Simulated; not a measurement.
## Se_N (+1) in a 126-atom cell of Si3N4 (P6_3/m)

How does the lattice of Si3N4 (P6_3/m) respond to Se_N at charge +1, and which states lie at the filling edge? The model is a cell of 126 host atoms with 1 N taken out and 1 Se put in.

Main program and level: unnamed code; plane-wave PAW DFT, PBEsol; relaxation and single points of a defect supercell at fixed charge in a uniform background.

**1. Set-up**

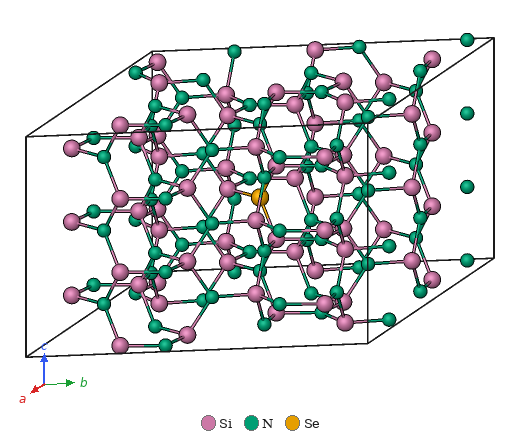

The cell as given, slightly off an axis (silicon pink, nitrogen teal, selenium orange). Bonds to atoms that aren't drawn are left out. Some periodic images of atoms are drawn too.

The cell holds 126 atoms: 54 Si, 71 N and 1 Se. Its edges and angles: a = 13.206 Å, b = 13.206 Å, c = 8.731 Å, α = 90.0°, β = 90.0°, γ = 120.0°. It derives from Si3N4 (space group P6_3/m). Nearest the centre at fractional (0.576, 0.453, 0.583): Se83 at 0.00 Å, Si101 at 1.74 Å, Si59 at 1.74 Å, Si56 at 1.74 Å, N62 at 2.78 Å, N123 at 2.82 Å, N81 at 2.82 Å, N116 at 2.82 Å. The cell carries charge +1.

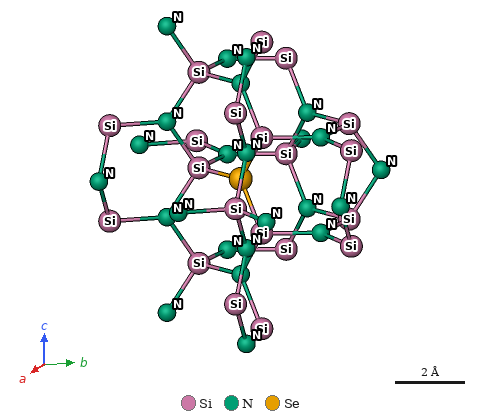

The atoms within 5 Å of the centre.

Known beforehand: the electronic dielectric constant, (4.29, 4.29, 4.37), and the static one, (8.29, 8.29, 8.25), from a response run on this crystal (DFPT, PBEsol) at that run's own cell.

The cell's shortest repeat is 8.7 Å.

**2. Relaxing the atoms, PBEsol**

Random displacements of about 0.05 Å break the site symmetry at the start, so that the relaxation can reach a distorted minimum if there is one. Forces are taken at one point at (¼, ¼, ¼). The cell holds 1 electron fewer than the neutral one, with a uniform background that keeps it neutral on the whole.

qp1.relax/input.yaml

```yaml
crystal:
  lattice:
    - [11.43668588, 6.60297367, 0.0]
    - [-11.43668588, 6.60297367, 0.0]
    - [0.0, 0.0, 8.73076733]
  atoms:
    - { symbol: Si, position: [0.01950046, 0.80655545, 0.25] }
    - { symbol: Si, position: [0.3528338, 0.47322211, 0.25] }
    - { symbol: Si, position: [0.68616713, 0.13988878, 0.25] }
    - { symbol: Si, position: [0.21294502, 0.01950046, 0.08333333] }
    - { symbol: Si, position: [0.54627835, 0.68616713, 0.08333333] }
    - { symbol: Si, position: [0.87961168, 0.3528338, 0.08333333] }
    - { symbol: Si, position: [0.13988878, 0.45372165, 0.08333333] }
    - { symbol: Si, position: [0.47322211, 0.12038832, 0.08333333] }
    - { symbol: Si, position: [0.80655545, 0.78705498, 0.08333333] }
    - { symbol: Si, position: [0.19344455, 0.21294502, 0.25] }
    - { symbol: Si, position: [0.52677789, 0.87961168, 0.25] }
    - { symbol: Si, position: [0.86011122, 0.54627835, 0.25] }
    - { symbol: Si, position: [0.12038832, 0.6471662, 0.25] }
    - { symbol: Si, position: [0.45372165, 0.31383287, 0.25] }
    - { symbol: Si, position: [0.78705498, 0.98049954, 0.25] }
    - { symbol: Si, position: [0.31383287, 0.86011122, 0.08333333] }
    - { symbol: Si, position: [0.6471662, 0.52677789, 0.08333333] }
    - { symbol: Si, position: [0.98049954, 0.19344455, 0.08333333] }
    - { symbol: "N", position: [0.0, 0.66666667, 0.25] }
    - { symbol: "N", position: [0.33333333, 0.33333333, 0.25] }
    - { symbol: "N", position: [0.66666667, 0.0, 0.25] }
    - { symbol: "N", position: [0.0, 0.33333333, 0.08333333] }
    - { symbol: "N", position: [0.33333333, 0.0, 0.08333333] }
    - { symbol: "N", position: [0.66666667, 0.66666667, 0.08333333] }
    - { symbol: "N", position: [0.21345843, 0.45653274, 0.25] }
    - { symbol: "N", position: [0.54679176, 0.12319941, 0.25] }
    - { symbol: "N", position: [0.8801251, 0.78986608, 0.25] }
    - { symbol: "N", position: [0.09025902, 0.8801251, 0.08333333] }
    - { symbol: "N", position: [0.42359235, 0.54679176, 0.08333333] }
    - { symbol: "N", position: [0.75692569, 0.21345843, 0.08333333] }
    - { symbol: "N", position: [0.12319941, 0.57640765, 0.08333333] }
    - { symbol: "N", position: [0.45653274, 0.24307431, 0.08333333] }
    - { symbol: "N", position: [0.78986608, 0.90974098, 0.08333333] }
    - { symbol: "N", position: [0.21013392, 0.09025902, 0.25] }
    - { symbol: "N", position: [0.54346726, 0.75692569, 0.25] }
    - { symbol: "N", position: [0.87680059, 0.42359235, 0.25] }
    - { symbol: "N", position: [0.1198749, 0.21013392, 0.08333333] }
    - { symbol: "N", position: [0.45320824, 0.87680059, 0.08333333] }
    - { symbol: "N", position: [0.78654157, 0.54346726, 0.08333333] }
    - { symbol: "N", position: [0.24307431, 0.78654157, 0.25] }
    - { symbol: "N", position: [0.57640765, 0.45320824, 0.25] }
    - { symbol: "N", position: [0.90974098, 0.1198749, 0.25] }
    - { symbol: Si, position: [0.01950046, 0.80655545, 0.58333333] }
    - { symbol: Si, position: [0.3528338, 0.47322211, 0.58333333] }
    - { symbol: Si, position: [0.68616713, 0.13988878, 0.58333333] }
    - { symbol: Si, position: [0.21294502, 0.01950046, 0.41666667] }
    - { symbol: Si, position: [0.54627835, 0.68616713, 0.41666667] }
    - { symbol: Si, position: [0.87961168, 0.3528338, 0.41666667] }
    - { symbol: Si, position: [0.13988878, 0.45372165, 0.41666667] }
    - { symbol: Si, position: [0.47322211, 0.12038832, 0.41666667] }
    - { symbol: Si, position: [0.80655545, 0.78705498, 0.41666667] }
    - { symbol: Si, position: [0.19344455, 0.21294502, 0.58333333] }
    - { symbol: Si, position: [0.52677789, 0.87961168, 0.58333333] }
    - { symbol: Si, position: [0.86011122, 0.54627835, 0.58333333] }
    - { symbol: Si, position: [0.12038832, 0.6471662, 0.58333333] }
    - { symbol: Si, position: [0.45372165, 0.31383287, 0.58333333] }
    - { symbol: Si, position: [0.78705498, 0.98049954, 0.58333333] }
    - { symbol: Si, position: [0.31383287, 0.86011122, 0.41666667] }
    - { symbol: Si, position: [0.6471662, 0.52677789, 0.41666667] }
    - { symbol: Si, position: [0.98049954, 0.19344455, 0.41666667] }
    - { symbol: "N", position: [0.0, 0.66666667, 0.58333333] }
    - { symbol: "N", position: [0.33333333, 0.33333333, 0.58333333] }
    - { symbol: "N", position: [0.66666667, 0.0, 0.58333333] }
    - { symbol: "N", position: [0.0, 0.33333333, 0.41666667] }
    - { symbol: "N", position: [0.33333333, 0.0, 0.41666667] }
    - { symbol: "N", position: [0.66666667, 0.66666667, 0.41666667] }
    - { symbol: "N", position: [0.21345843, 0.45653274, 0.58333333] }
    - { symbol: "N", position: [0.54679176, 0.12319941, 0.58333333] }
    - { symbol: "N", position: [0.8801251, 0.78986608, 0.58333333] }
    - { symbol: "N", position: [0.09025902, 0.8801251, 0.41666667] }
    - { symbol: "N", position: [0.42359235, 0.54679176, 0.41666667] }
    - { symbol: "N", position: [0.75692569, 0.21345843, 0.41666667] }
    - { symbol: "N", position: [0.12319941, 0.57640765, 0.41666667] }
    - { symbol: "N", position: [0.45653274, 0.24307431, 0.41666667] }
    - { symbol: "N", position: [0.78986608, 0.90974098, 0.41666667] }
    - { symbol: "N", position: [0.21013392, 0.09025902, 0.58333333] }
    - { symbol: "N", position: [0.54346726, 0.75692569, 0.58333333] }
    - { symbol: "N", position: [0.87680059, 0.42359235, 0.58333333] }
    - { symbol: "N", position: [0.1198749, 0.21013392, 0.41666667] }
    - { symbol: "N", position: [0.45320824, 0.87680059, 0.41666667] }
    - { symbol: "N", position: [0.78654157, 0.54346726, 0.41666667] }
    - { symbol: "N", position: [0.24307431, 0.78654157, 0.58333333] }
    - { symbol: Se, position: [0.57640765, 0.45320824, 0.58333333] }
    - { symbol: "N", position: [0.90974098, 0.1198749, 0.58333333] }
    - { symbol: Si, position: [0.01950046, 0.80655545, 0.91666667] }
    - { symbol: Si, position: [0.3528338, 0.47322211, 0.91666667] }
    - { symbol: Si, position: [0.68616713, 0.13988878, 0.91666667] }
    - { symbol: Si, position: [0.21294502, 0.01950046, 0.75] }
    - { symbol: Si, position: [0.54627835, 0.68616713, 0.75] }
    - { symbol: Si, position: [0.87961168, 0.3528338, 0.75] }
    - { symbol: Si, position: [0.13988878, 0.45372165, 0.75] }
    - { symbol: Si, position: [0.47322211, 0.12038832, 0.75] }
    - { symbol: Si, position: [0.80655545, 0.78705498, 0.75] }
    - { symbol: Si, position: [0.19344455, 0.21294502, 0.91666667] }
    - { symbol: Si, position: [0.52677789, 0.87961168, 0.91666667] }
    - { symbol: Si, position: [0.86011122, 0.54627835, 0.91666667] }
    - { symbol: Si, position: [0.12038832, 0.6471662, 0.91666667] }
    - { symbol: Si, position: [0.45372165, 0.31383287, 0.91666667] }
    - { symbol: Si, position: [0.78705498, 0.98049954, 0.91666667] }
    - { symbol: Si, position: [0.31383287, 0.86011122, 0.75] }
    - { symbol: Si, position: [0.6471662, 0.52677789, 0.75] }
    - { symbol: Si, position: [0.98049954, 0.19344455, 0.75] }
    - { symbol: "N", position: [0.0, 0.66666667, 0.91666667] }
    - { symbol: "N", position: [0.33333333, 0.33333333, 0.91666667] }
    - { symbol: "N", position: [0.66666667, 0.0, 0.91666667] }
    - { symbol: "N", position: [0.0, 0.33333333, 0.75] }
    - { symbol: "N", position: [0.33333333, 0.0, 0.75] }
    - { symbol: "N", position: [0.66666667, 0.66666667, 0.75] }
    - { symbol: "N", position: [0.21345843, 0.45653274, 0.91666667] }
    - { symbol: "N", position: [0.54679176, 0.12319941, 0.91666667] }
    - { symbol: "N", position: [0.8801251, 0.78986608, 0.91666667] }
    - { symbol: "N", position: [0.09025902, 0.8801251, 0.75] }
    - { symbol: "N", position: [0.42359235, 0.54679176, 0.75] }
    - { symbol: "N", position: [0.75692569, 0.21345843, 0.75] }
    - { symbol: "N", position: [0.12319941, 0.57640765, 0.75] }
    - { symbol: "N", position: [0.45653274, 0.24307431, 0.75] }
    - { symbol: "N", position: [0.78986608, 0.90974098, 0.75] }
    - { symbol: "N", position: [0.21013392, 0.09025902, 0.91666667] }
    - { symbol: "N", position: [0.54346726, 0.75692569, 0.91666667] }
    - { symbol: "N", position: [0.87680059, 0.42359235, 0.91666667] }
    - { symbol: "N", position: [0.1198749, 0.21013392, 0.75] }
    - { symbol: "N", position: [0.45320824, 0.87680059, 0.75] }
    - { symbol: "N", position: [0.78654157, 0.54346726, 0.75] }
    - { symbol: "N", position: [0.24307431, 0.78654157, 0.91666667] }
    - { symbol: "N", position: [0.57640765, 0.45320824, 0.91666667] }
    - { symbol: "N", position: [0.90974098, 0.1198749, 0.91666667] }
  host:
    repeats: [1, 1, 3]
    atoms:
      - { symbol: Si, position: [0.01950046, 0.80655545, 0.75] }
      - { symbol: Si, position: [0.3528338, 0.47322211, 0.75] }
      # ... 40 more atoms of the perfect host
total_charge: 1
basis:
  ecutwfc: 420
  xc_grid: 2
hamiltonian:
  xc: pbesol
  pseudopotentials: { kind: paw, paw: { folder: soft_1 }, xc_functional: pbe }
kpoints:
  mp_grid: { grid: [1, 1, 1], shift: [0.25, 0.25, 0.25] }
scf:
  occupations: { method: fixed }
  max_iter: 80
output:
  forces: true
  charged_corrections:
    epsilon: [4.29, 4.29, 4.37]
    static_epsilon: [8.29, 8.29, 8.25]
    defect_position: [0.576408, 0.453208, 0.583333]
relax:
  f_tol: 0.02
  max_steps: 80
  random_displacement: { amplitude: 0.05, seed: 2010 }
checkpoint:
  write: "../qp1.relax.run"
  compress: false
  write_wavefunctions: true
  write_every: 100000
```

Command:

```bash
$ dft run input.yaml --threads 4 --pin off --max-ram 15073MiB --backend cpu --events-out ev --progress --plain --runs-dir out
```

Numbers of over 12 decimals in the logs are rounded to 6 here.

What it wrote:

```text
[... repeated set-up lines and file paths are left out, and long positions are rounded to six places ...]
Engine: dft, aarch64-unknown-linux-gnu
Pseudopotentials: kind: paw
Pseudopotential: Si, paw, valence charge 4, recommended cutoff 420 eV (normal), soft_1/Si.paw
Pseudopotential: N, paw, valence charge 5, recommended cutoff 420 eV (normal), soft_1/N.paw
Pseudopotential: Se, paw, valence charge 16, recommended cutoff 420 eV (normal), soft_1/Se.paw
Functional definition: PBEsol
  exchange = pbesol_x
  correlation = pbesol_c
Crystal: 126 atoms, lattice volume = 1318.628 Å³
Basis set: ecut = 420 eV, 25805 PW (Γ), exchange–correlation on 180×180×120 points (8 copies of the dense FFT grid, shifted against one another)
Bands: 419, of which v1, the nominal top of the filled ones, is band 293 counted from 1 (292 counted from 0)
Symmetry: 1 space group operations
k-points: 1
Non-local potential: Si, projectors of the file, l = 0: 2, l = 1: 2, l = 2: 1
Non-local potential: N, projectors of the file, l = 0: 2, l = 1: 2, l = 2: 1
Non-local potential: Se, projectors of the file, l = 0: 2, l = 1: 2, l = 2: 3, l = 3: 1
PAW form: soft (Blöchl's): semilocal exchange-correlation on the pseudo side does not see the compensation charge
PAW frozen core: Si, regenerated for the run's functional, and the local potential with it (the file was generated under x = pbe(κ = 0.804, μ = 0.219515), c = pbe(β = 0.066725))
PAW frozen core: N, regenerated for the run's functional, and the local potential with it (the file was generated under x = pbe(κ = 0.804, μ = 0.219515), c = pbe(β = 0.066725))
PAW frozen core: Se, regenerated for the run's functional, and the local potential with it (the file was generated under x = pbe(κ = 0.804, μ = 0.219515), c = pbe(β = 0.066725))
PAW one-centre angular grid: Si, 110 points (default); XC on 64 Gauss nodes
PAW one-centre angular grid: N, 110 points (default); XC on 64 Gauss nodes
PAW one-centre angular grid: Se, 590 points (default); XC on 64 Gauss nodes
Initial density: superposition of atomic densities (chi_scale 0.1, normalization cell, long waves kept (reshape's long-wave potential 0.17 eV rms))
Initial wavefunctions: pseudopotential atomic-orbital guess
Functional: x = pbesol(κ = 0.804, μ = 0.123457), c = pbesol(β = 0.046)
SCF iter   1: F=—  HF=-66097.189119 eV  |F-HF|=—  |Δ(HF+E_count)|=         —  Δρ=1.49e-1  dr2=3.08e2  ethr=3.10e-3  ⟨swp⟩=7.0  Hψ=1652  notcnv=0  defer=124
preconditioner: auto → Resta (q_TF=auto, 2.383 Å⁻¹)  ε∞=3.6  [insulator: Δε(μ)=4.271 eV  Ē_g=15.365 eV  n_scr=282 (ndim 8)  ℏωp=24.5 eV  f_vac=0.010  ε∞_Penn≈3.6]
SCF iter   2: F=—  HF=-66003.424483 eV  |F-HF|=—  |Δ(HF+E_count)|=    9.38e1  Δρ=4.88e-2  dr2=1.83e1  ethr=3.10e-3  ⟨swp⟩=4.0  Hψ=938  notcnv=0  defer=123
SCF iter   3: F=—  HF=-65999.877786 eV  |F-HF|=—  |Δ(HF+E_count)|=    3.55e0  Δρ=2.38e-2  dr2=4.25e0  ethr=3.10e-3  ⟨swp⟩=2.0  Hψ=299  notcnv=0  defer=124
SCF iter   4: F=—  HF=-65999.221804 eV  |F-HF|=—  |Δ(HF+E_count)|=   6.56e-1  Δρ=2.68e-3  dr2=9.92e-2  ethr=7.25e-4  ⟨swp⟩=3.0  Hψ=588  notcnv=0  defer=124
SCF iter   5: F=—  HF=-65999.242966 eV  |F-HF|=—  |Δ(HF+E_count)|=   2.12e-2  Δρ=1.39e-3  dr2=2.93e-2  ethr=1.69e-5  ⟨swp⟩=3.0  Hψ=594  notcnv=0  defer=124
SCF iter   6: F=—  HF=-65999.252219 eV  |F-HF|=—  |Δ(HF+E_count)|=   9.25e-3  Δρ=3.31e-4  dr2=2.29e-3  ethr=5.00e-6  ⟨swp⟩=3.0  Hψ=594  notcnv=0  defer=124
SCF iter   7: F=—  HF=-65999.254166 eV  |F-HF|=—  |Δ(HF+E_count)|=   1.95e-3  Δρ=1.57e-4  dr2=4.42e-4  ethr=3.91e-7  ⟨swp⟩=2.0  Hψ=714  notcnv=0  defer=124
SCF iter   8: F=—  HF=-65999.254598 eV  |F-HF|=—  |Δ(HF+E_count)|=   4.32e-4  Δρ=8.19e-5  dr2=1.01e-4  ethr=7.55e-8  ⟨swp⟩=2.0  Hψ=592  notcnv=0  defer=124
SCF iter   9: F=-65999.254662 eV  HF=-65999.254654 eV  |F-HF|=8.03e-6  |Δ(HF+E_count)|=   5.56e-5  Δρ=1.66e-5  dr2=4.66e-6  ethr=1.71e-9  ⟨swp⟩=3.0  Hψ=1522  notcnv=0
[...]
relax step  10: F+E_penalty+E_count = -66015.22147601 eV  Δ(F+E_penalty+E_count) = -4.698e-3 eV  max|allowed force component| = 1.011e-1 eV/Å  Δτ_max = 0.0387 Å  (4 SCF iters, dr2 threshold 6.46e-5 eV, accepted)
relax step  12: F+E_penalty+E_count = -66015.22430474 eV  Δ(F+E_penalty+E_count) = -9.988e-8 eV  max|allowed force component| = 1.820e-2 eV/Å  Δτ_max = 0.0000 Å  (3 SCF iters, accepted)
NSCF: frozen V_eff on 1 k-points
[...]
SCF converged after 3 iterations
Free energy (F): -66015.224305 eV
Harris-Foulkes:  -66015.224305 eV  (|F-HF|=4.54e-9)
Internal energy: -66015.224305 eV  (E = F + TS)
E sigma→0 (E₀):  -66015.224305 eV
Fermi energy:    8.086262 eV
--- Per-component energies (eV) ---
  E_band       = 179.501096
  E_kinetic    = 11936.723730
  E_local      = -20877.754849  (includes V_loc(G=0)·N_el)
  E_nonlocal   = 3283.917671
  E_hartree    = 7873.108647
  E_xc         = -7397.597737
  E_vxc        = -8144.374156  (∫ρ·V_xc dr)
  E_paw        = -37757.257980  (= ΣΔE_a)
  E_vpaw       = -1765.291394  (= ΣTr[D̂ρ^β])
  E_aug_tail   = 0.063274  (compensation charges beyond the density's cutoff)
  E_ewald      = -23081.134807
  E_core_change = 4.707745  (= ΣΔE_core)
  E_smearing   = -0.000000  (= −TS)
  E_closure    = 0.000000  (closes the sum)
  E_deformation_potential = 16.439081  (in the stress; not in F)
  Σ components = -66015.224305   (vs F -66015.224305, Δ=0.00e0)
--- Forces (eV/Å), atoms counted from 1 ---
  atom   1  Si    -0.00784217    -0.00250397     0.00090417
  atom   2  Si     0.00108947     0.00431955    -0.00015867
  [... 53 atoms left out ...]
  atom  56  Si    -0.00152317     0.00350536    -0.00036842
  [... 2 atoms left out ...]
  atom  59  Si     0.00583571     0.00772854    -0.00217516
  [... 2 atoms left out ...]
  atom  62  N     -0.01350734     0.01314627    -0.00013378
  [... 11 atoms left out ...]
  atom  74  N     -0.00335990    -0.00445664    -0.01775289
  [... 6 atoms left out ...]
  atom  81  N      0.00208185     0.00683602    -0.00896851
  [... 1 atom left out ...]
  atom  83  Se    -0.00191068    -0.01040974     0.00006340
  [... 17 atoms left out ...]
  atom 101  Si     0.00476185     0.00803026     0.00272097
  [... 6 atoms left out ...]
  atom 108  N     -0.00887502     0.00182698    -0.00246602
  [... 7 atoms left out ...]
  atom 116  N     -0.00338802    -0.00364138     0.01819623
  [... 6 atoms left out ...]
  atom 123  N      0.00264100     0.00754733     0.00935030
  [... 3 atoms left out ...]
  max |Σ_I F_I| component: 2.63e-5 eV/Å
--- Charged-cell corrections in eV (Makov–Payne, q = +1.000 e, ε = [8.290, 8.290, 8.250]) ---
  F (periodic)     = -66015.224305  (uncorrected; the corrections below are reported, never added to it)
  E_corr1          = +0.218289  (monopole, q²α_M/2ε̄L, of the cell on which ε is isotropic)
  F Makov-Payne    = -66015.006015  (F + E_corr1; no measured alignment; for a localised charge, not one spread in a band: unchecked)
  no potential alignment in this run, which stands beside a crystal: run the host's input off dft write-host-input, and read the two finished runs by dft place-levels (neither reads a slab, a wire or a sheet, whose cell leaves a vacuum)
--- Band table (eV) ---
  k-point 0: bands = ["-38.5831", "-38.5735", "-38.4846", "-38.4699", [... 411 left out ...] "17.2448", "17.2730", "17.3061", "17.3336"]
--- Relaxed structure (12 steps of the walk, 11 accepted, 0 SCFs on fresh bases) ---
  F+E_penalty+E_count = -66015.22430474 eV   max|allowed force component| = 1.820e-2 eV/Å
  atoms:
    - { symbol: Si, position: [0.021712, 0.810010, 0.250198] }
    - { symbol: Si, position: [0.352363, 0.472600, 0.250142] }
    [... 53 atoms left out ...]
    - { symbol: Si, position: [0.392964, 0.254142, 0.583395] }
    [... 2 atoms left out ...]
    - { symbol: Si, position: [0.657732, 0.535911, 0.398746] }
    [... 2 atoms left out ...]
    - { symbol: N, position: [0.319742, 0.328715, 0.583423] }
    [... 11 atoms left out ...]
    - { symbol: N, position: [0.437267, 0.224980, 0.408252] }
    [... 6 atoms left out ...]
    - { symbol: N, position: [0.797616, 0.557193, 0.411906] }
    [... 1 atom left out ...]
    - { symbol: Se, position: [0.588330, 0.405788, 0.583373] }
    [... 17 atoms left out ...]
    - { symbol: Si, position: [0.657725, 0.535905, 0.767998] }
    [... 6 atoms left out ...]
    - { symbol: N, position: [0.668084, 0.669388, 0.750896] }
    [... 7 atoms left out ...]
    - { symbol: N, position: [0.437257, 0.224974, 0.758532] }
    [... 6 atoms left out ...]
    - { symbol: N, position: [0.797614, 0.557205, 0.754855] }
    [... 3 atoms left out ...]
```

Wall time 5.8 min (4 threads of Arm Neoverse V1, shared host); peak memory 3.1 GiB; 22 min of CPU time.

(Part 1 of 2 ends here.)

[Logs are printed without paths, hosts, clocks, repeated set-up lines and the standing remarks that a program may print on its own settings, such as how far it seeks lower states.]

[Hosts, paths, dates, database ids (printed as entryN), source tags and the programs' standing remarks are cut or masked in the printed files.]

[A defect's name tells the site on which it was built; relaxed atoms can leave that site.]

[For some hosts the program warned that the k-mesh of the response run may be too coarse for force constants and the static dielectric constant; such warnings are not shown here.]
